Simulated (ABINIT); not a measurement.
# Electron bands of MgO₂

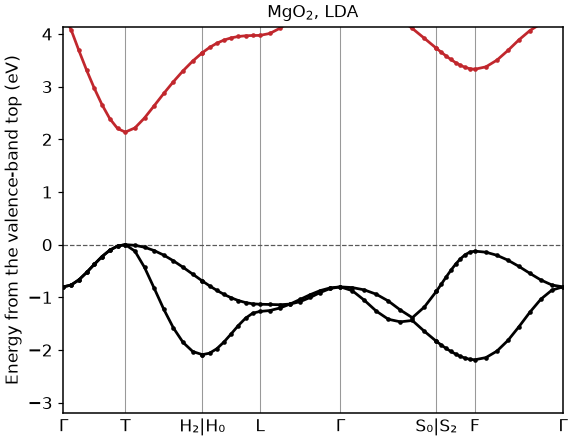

MgO₂ (space group R3̄m, No. 166); a = 3.210 Å and c = 10.482 Å. These bands were calculated in ABINIT with the LDA functional (a plane-wave cutoff of 1034 eV). Dots are the computed points. Zero is the top of the valence band.

Both band edges lie at T on this path. The gap is 2.14 eV and direct on this path, to within 0.01 eV. The uppermost set of filled bands, two in number, spans 2.2 eV on these lines. LDA as a rule gives too small a gap, so the measured one is probably larger. The run says nothing on whether this crystal structure is the stable one.

| point | highest filled (eV) | lowest empty (eV) | difference (eV) |
| --- | --- | --- | --- |
| Γ | −0.80 | 4.39 | 5.19 |
| T | 0.00 | 2.14 | 2.14 |
| H₂ | −0.69 | 3.65 | 4.34 |
| H₀ | −0.69 | 3.65 | 4.34 |
| L | −1.13 | 3.97 | 5.10 |
| S₀ | −0.89 | 3.73 | 4.62 |
| S₂ | −0.89 | 3.73 | 4.62 |
| F | −0.12 | 3.33 | 3.45 |

Some of these levels lie outside the frame of the plot.

Wall times in the study that this comes from, which may hold more runs than are used here (ABINIT, LDA, MgO2, 3 atoms, cutoff 38 Ha), all on 4 MPI ranks of Arm Neoverse V1, shared host:

| run | k-mesh | wall time |
| --- | --- | --- |
| SCF | 8×8×8 | 35 s |
| bands | – | 15 s |

Each time is that of one step. Some steps read the files of earlier runs, which need not all be listed here.
